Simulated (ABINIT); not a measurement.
# BP: electron–phonon self-energy of the band edges in ABINIT, part 2 of 3

How far do phonons shift the band edges of BP, and how fast does the sum over wavevectors converge?

ABINIT 10.8.3; DFT LDA, scalar-relativistic, plane waves, PseudoDojo norm-conserving pseudopotentials.

So far. Step 2 (Ground state): At -5.6 GPa the cell is away from the equilibrium volume of this level: left free, it would shrink. Step 3 (Linear response on the coarse mesh): The ε∞ is isotropic, 9.48.

## (6) Self-energy, k-mesh 8×8×8, fine mesh 8×8×8

A denser mesh for the sum, with the potentials interpolated from the coarse one.

Contents of eph_q8.abi:

```
# electron-phonon self-energy
optdriver 7
eph_task 4
getddb_filepath "merged_DDB"
getdvdb_filepath "merged_DVDB"
getwfk_filepath "nscf8_14o_WFK"
getpot_filepath "gso_POT"
ddb_ngqpt 4 4 4
eph_ngqpt_fine 8 8 8
eph_stern 1
eph_intmeth 1
zcut 0.01 eV
tmesh 0.0 100.0 9
gw_qprange 0
symsigma 1
eph_frohl_ntheta 12
nfreqsp 241
freqspmax 2.4 eV
prtphdos 0
mixprec 1
boxcutmin 1.1
tolwfr 1.0d-14

# basis, mesh and filling
ecut 38.0
ngkpt 8 8 8
nshiftk 1
shiftk 0.0 0.0 0.0
istwfk *1
occopt 1
nband 14
nstep 100
diemac 9.0
prtebands 0
prtgsr 0

# cell and atoms
acell 3*1.0 Angstrom
rprim 
    -2.269 0.0 2.269
    0.0 2.269 2.269
    -2.269 2.269 0.0
ntypat 2
znucl 5 15
natom 2
typat 1 2
xred 
    0.0 0.0 0.0
    0.25 0.25 0.25
pp_dirpath "./pseudo"
pseudos "B.upf, P.upf"
```

Launch:

```sh
OMP_NUM_THREADS=1 mpirun -n 4 abinit eph_q8.abi > eph_q8.log
```

Numbers of over 12 decimals in the logs are rounded to 6 here.

Log:

```text
- input  file    -> eph_q8.abi
- output file    -> eph_q8.abo
- root for input  files -> eph_q8i
- root for output files -> eph_q8o

 Symmetries : space group F-4 3 m (#216); Bravais cF (face-center cubic)
================================================================================
 Values of the parameters that define the memory need of the present run
     intxc =       0    ionmov =       0      iscf =       7    lmnmax =       6
     lnmax =       6     mgfft =      20  mpssoang =       3    mqgrid =    3001
[...]
tolwfr      1.00000000E-14
            tmesh      0.00000000E+00  1.00000000E+02  9.00000000E+00
            typat      1  2
           xangst      0.0000000000E+00  0.0000000000E+00  0.0000000000E+00
[...]
xcart      0.0000000000E+00  0.0000000000E+00  0.0000000000E+00
                      -2.1438942898E+00  2.1438942898E+00  2.1438942898E+00
             xred      0.0000000000E+00  0.0000000000E+00  0.0000000000E+00
                       2.5000000000E-01  2.5000000000E-01  2.5000000000E-01
             zcut      3.67493222E-04 Hartree
            znucl        5.00000   15.00000

================================================================================
```

Run time: 12 s. Hardware: 4 MPI ranks of Arm Neoverse V1, shared host; peak memory 0.09 GiB; 46 s of CPU time.

Bands 1 to 4 are filled; E_QP and Z are left blank where the level sits near a pole and the linearised equation fails. Self energy, by row:

```
T (K)     k1     k2  k3  band  E_KS (eV)  E_QP (eV)  E_QP - E_KS (eV)  Re Sigma(E_KS) (eV)  Im Sigma(E_KS) (eV)      Z  Fan-Migdal (eV)  Debye-Waller (eV)
    0      0      0   0     2      7.258      7.309              0.05                0.056               -0.001  0.892           -0.725              0.781
    0      0      0   0     3      7.258      7.309              0.05                0.056               -0.001  0.892           -0.725              0.781
    0      0      0   0     4      7.258      7.309              0.05                0.056               -0.001  0.892           -0.725              0.781
    0      0      0   0     5      10.64          -                 -                -0.03               -0.039      -            -0.49              0.459
    0      0      0   0     6      10.64          -                 -                -0.03               -0.039      -            -0.49              0.459
    0      0      0   0     7      10.64          -                 -                -0.03               -0.039      -            -0.49              0.459
  300      0      0   0     2      7.258      7.315             0.057                0.065               -0.001  0.879           -1.025              1.089
  300      0      0   0     3      7.258      7.315             0.057                0.065               -0.001  0.879           -1.025              1.089
  300      0      0   0     4      7.258      7.315             0.057                0.065               -0.001  0.879           -1.025              1.089
  300      0      0   0     5      10.64          -                 -               -0.035               -0.056      -           -0.698              0.663
  300      0      0   0     6      10.64          -                 -               -0.035               -0.056      -           -0.698              0.663
  300      0      0   0     7      10.64          -                 -               -0.035               -0.056      -           -0.698              0.663
  600      0      0   0     2      7.258      7.335             0.077                0.092               -0.001  0.835           -1.655              1.748
  600      0      0   0     3      7.258      7.335             0.077                0.092               -0.001  0.835           -1.655              1.748
  600      0      0   0     4      7.258      7.335             0.077                0.092               -0.001  0.835           -1.655              1.748
  600      0      0   0     5      10.64      10.62            -0.028               -0.043               -0.113  0.654           -1.129              1.085
  600      0      0   0     6      10.64      10.62            -0.028               -0.043               -0.113  0.654           -1.129              1.085
  600      0      0   0     7      10.64      10.62            -0.028               -0.043               -0.113  0.654           -1.129              1.085
    0  0.375  0.375   0     3      3.507      3.499            -0.008               -0.009               -0.104  0.964           -0.524              0.515
    0  0.375  0.375   0     4      3.507      3.499            -0.008               -0.009               -0.104  0.964           -0.524              0.515
    0  0.375  0.375   0     5      8.488       8.44            -0.048               -0.052               -0.001  0.909           -0.287              0.234
  300  0.375  0.375   0     3      3.507      3.498            -0.009               -0.012               -0.122  0.789           -0.733              0.722
  300  0.375  0.375   0     4      3.507      3.498            -0.009               -0.012               -0.122  0.789           -0.733              0.722
  300  0.375  0.375   0     5      8.488      8.434            -0.054                -0.06               -0.002  0.895           -0.402              0.342
  600  0.375  0.375   0     3      3.507      3.492            -0.015               -0.029               -0.175  0.522           -1.191              1.162
  600  0.375  0.375   0     4      3.507      3.492            -0.015               -0.029               -0.175  0.522           -1.191              1.162
  600  0.375  0.375   0     5      8.488      8.413            -0.076               -0.085               -0.004   0.89           -0.648              0.563
```

Non-adiabatic Allen-Heine-Cardona theory, fixed cell. Table of shift of the fundamental gap, on the mass shell by temperature:

```
temperature (K)  shift of the fundamental gap, on the mass shell (meV)
              0                                                   -108
            100                                                   -110
            200                                                   -114
            300                                                   -125
            400                                                   -139
            500                                                   -157
            600                                                   -177
            700                                                   -199
            800                                                   -220
```

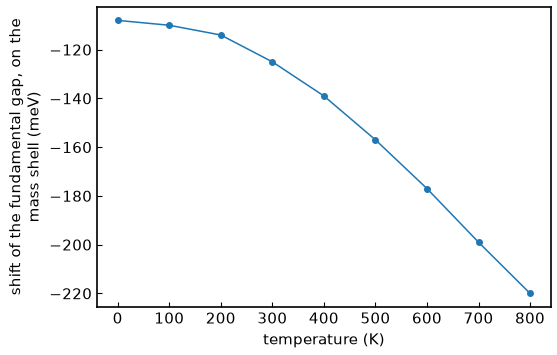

Shift of the fundamental gap, on the mass shell against temperature.

On the mass shell the zero-point shift moves by +11 meV from the mesh before. The band edge has moved to another point of the mesh, so part of the change comes from another state.

## (7) Self-energy, k-mesh 16×16×16, fine mesh 16×16×16

A denser mesh for the sum, with the potentials interpolated from the coarse one.

eph_q16.abi, as its differences from eph_q8.abi of step 6:

```diff
@@ -5,6 +5,6 @@
 getdvdb_filepath "merged_DVDB"
-getwfk_filepath "nscf8_14o_WFK"
+getwfk_filepath "nscf16_14o_WFK"
 getpot_filepath "gso_POT"
 ddb_ngqpt 4 4 4
-eph_ngqpt_fine 8 8 8
+eph_ngqpt_fine 16 16 16
 eph_stern 1
@@ -25,3 +25,3 @@
 ecut 38.0
-ngkpt 8 8 8
+ngkpt 16 16 16
 nshiftk 1
```

Launch:

```sh
OMP_NUM_THREADS=1 mpirun -n 4 abinit eph_q16.abi > eph_q16.log
```

Log:

```text
- input  file    -> eph_q16.abi
- output file    -> eph_q16.abo
- root for input  files -> eph_q16i
- root for output files -> eph_q16o

 Symmetries : space group F-4 3 m (#216); Bravais cF (face-center cubic)
================================================================================
 Values of the parameters that define the memory need of the present run
     intxc =       0    ionmov =       0      iscf =       7    lmnmax =       6
     lnmax =       6     mgfft =      20  mpssoang =       3    mqgrid =    3001
[...]
tolwfr      1.00000000E-14
            tmesh      0.00000000E+00  1.00000000E+02  9.00000000E+00
            typat      1  2
           xangst      0.0000000000E+00  0.0000000000E+00  0.0000000000E+00
[...]
xcart      0.0000000000E+00  0.0000000000E+00  0.0000000000E+00
                      -2.1438942898E+00  2.1438942898E+00  2.1438942898E+00
             xred      0.0000000000E+00  0.0000000000E+00  0.0000000000E+00
                       2.5000000000E-01  2.5000000000E-01  2.5000000000E-01
             zcut      3.67493222E-04 Hartree
            znucl        5.00000   15.00000

================================================================================
```

Elapsed: 53 s, on 4 MPI ranks; peak memory 0.11 GiB.

Bands 1 to 4 are filled; E_QP and Z are left blank where the level sits near a pole and the linearised equation fails. Self energy, by row:

```
T (K)      k1      k2  k3  band  E_KS (eV)  E_QP (eV)  E_QP - E_KS (eV)  Re Sigma(E_KS) (eV)  Im Sigma(E_KS) (eV)      Z  Fan-Migdal (eV)  Debye-Waller (eV)
    0       0       0   0     2      7.258      7.312             0.054                0.058               -0.001  0.924           -0.727              0.786
    0       0       0   0     3      7.258      7.312             0.054                0.058               -0.001  0.924           -0.727              0.786
    0       0       0   0     4      7.258      7.312             0.054                0.058               -0.001  0.924           -0.727              0.786
    0       0       0   0     5      10.64          -                 -               -0.045               -0.051      -           -0.508              0.462
    0       0       0   0     6      10.64          -                 -               -0.045               -0.051      -           -0.508              0.462
    0       0       0   0     7      10.64          -                 -               -0.045               -0.051      -           -0.508              0.462
  300       0       0   0     2      7.258      7.323             0.065                0.068               -0.002  0.958           -1.058              1.125
  300       0       0   0     3      7.258      7.323             0.065                0.068               -0.002  0.958           -1.058              1.125
  300       0       0   0     4      7.258      7.323             0.065                0.068               -0.002  0.958           -1.058              1.125
  300       0       0   0     5      10.64          -                 -               -0.049               -0.063      -           -0.735              0.686
  300       0       0   0     6      10.64          -                 -               -0.049               -0.063      -           -0.735              0.686
  300       0       0   0     7      10.64          -                 -               -0.049               -0.063      -           -0.735              0.686
  600       0       0   0     2      7.258          -                 -                0.098               -0.008      -           -1.722               1.82
  600       0       0   0     3      7.258          -                 -                0.098               -0.008      -           -1.722               1.82
  600       0       0   0     4      7.258          -                 -                0.098               -0.008      -           -1.722               1.82
  600       0       0   0     5      10.64          -                 -                -0.07               -0.098      -           -1.201              1.131
  600       0       0   0     6      10.64          -                 -                -0.07               -0.098      -           -1.201              1.131
  600       0       0   0     7      10.64          -                 -                -0.07               -0.098      -           -1.201              1.131
    0  0.4375  0.4375   0     3      3.243          -                 -               -0.005               -0.044      -           -0.513              0.509
    0  0.4375  0.4375   0     4      3.243          -                 -               -0.005               -0.044      -           -0.513              0.509
    0  0.4375  0.4375   0     5       8.47      8.426            -0.045               -0.047               -0.001  0.949           -0.226              0.179
  300  0.4375  0.4375   0     3      3.243          -                 -                    0               -0.057      -           -0.733              0.732
  300  0.4375  0.4375   0     4      3.243          -                 -                    0               -0.057      -           -0.733              0.732
  300  0.4375  0.4375   0     5       8.47      8.417            -0.053               -0.056               -0.001  0.946           -0.329              0.273
  600  0.4375  0.4375   0     3      3.243          -                 -                0.003               -0.088      -           -1.185              1.188
  600  0.4375  0.4375   0     4      3.243          -                 -                0.003               -0.088      -           -1.185              1.188
  600  0.4375  0.4375   0     5       8.47      8.394            -0.076               -0.083               -0.002   0.92            -0.54              0.457
```

Non-adiabatic Allen-Heine-Cardona theory, fixed cell. Table of shift of the fundamental gap, on the mass shell by temperature:

```
temperature (K)  shift of the fundamental gap, on the mass shell (meV)
              0                                                   -105
            100                                                   -107
            200                                                   -113
            300                                                   -124
            400                                                   -140
            500                                                   -160
            600                                                   -181
            700                                                   -203
            800                                                   -227
```

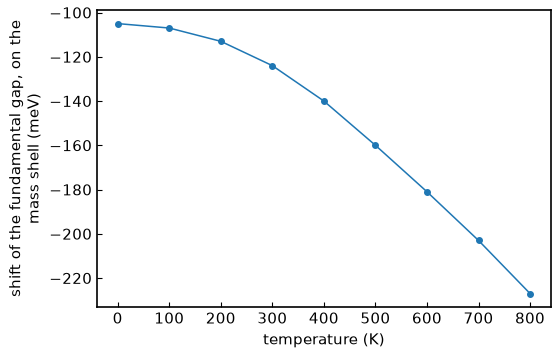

Shift of the fundamental gap, on the mass shell, plotted against temperature.

On the mass shell the zero-point shift moves by +3 meV from the mesh before. The band edge has moved to another point of the mesh, so part of the change comes from another state.

## (8) Bands for the sum, k-mesh 24×24×24

The geometry of step 4 again, with the k-mesh changed.

Contents of nscf24_14.abi:

```
# bands on the mesh of the sum
iscf -2
getden_filepath "gso_DEN"
tolwfr 1.0d-16
nbdbuf 4
prtwf 1

# basis, mesh and filling
ecut 38.0
ngkpt 24 24 24
nshiftk 1
shiftk 0.0 0.0 0.0
istwfk *1
occopt 1
nband 18
nstep 100
diemac 9.0
prtebands 0
prtgsr 0

# cell and atoms
acell 3*1.0 Angstrom
rprim 
    -2.269 0.0 2.269
    0.0 2.269 2.269
    -2.269 2.269 0.0
ntypat 2
znucl 5 15
natom 2
typat 1 2
xred 
    0.0 0.0 0.0
    0.25 0.25 0.25
pp_dirpath "./pseudo"
pseudos "B.upf, P.upf"
```

The mesh is denser.

Launch:

```sh
OMP_NUM_THREADS=1 mpirun -n 4 abinit nscf24_14.abi > nscf24_14.log
```

Log:

```text
- input  file    -> nscf24_14.abi
- output file    -> nscf24_14.abo
- root for input  files -> nscf24_14i
- root for output files -> nscf24_14o

 Symmetries : space group F-4 3 m (#216); Bravais cF (face-center cubic)
================================================================================
 Values of the parameters that define the memory need of the present run
     intxc =       0    ionmov =       0      iscf =      -2    lmnmax =       6
     lnmax =       6     mgfft =      36  mpssoang =       3    mqgrid =    3001
[...]
[...]
                       outvars : Printing only first  50 k-points.
           xangst      0.0000000000E+00  0.0000000000E+00  0.0000000000E+00
[...]
xcart      0.0000000000E+00  0.0000000000E+00  0.0000000000E+00
                      -2.1438942898E+00  2.1438942898E+00  2.1438942898E+00
             xred      0.0000000000E+00  0.0000000000E+00  0.0000000000E+00
                       2.5000000000E-01  2.5000000000E-01  2.5000000000E-01
            znucl        5.00000   15.00000

================================================================================
```

Elapsed: 79 s, on 4 MPI ranks; peak memory 0.12 GiB; 5.3 min of CPU time.

This step gave:

| Quantity | Value |
| --- | --- |
| gap on the mesh of this run | 1.197 eV |

Against step 4 (now k-mesh 24×24×24), the gap on the mesh of this run goes from 1.32 eV to 1.20 eV.

[end of part 2 of 3]

[Launcher and loader lines and one remark on files are left out of these logs.]

[Logs are printed without paths, hosts, clocks, repeated set-up lines and the standing remarks that a program may print on its own settings, such as how far it seeks lower states.]

[Hosts, paths, dates, database ids (printed as entryN), source tags and the programs' standing remarks are cut or masked in the printed files.]
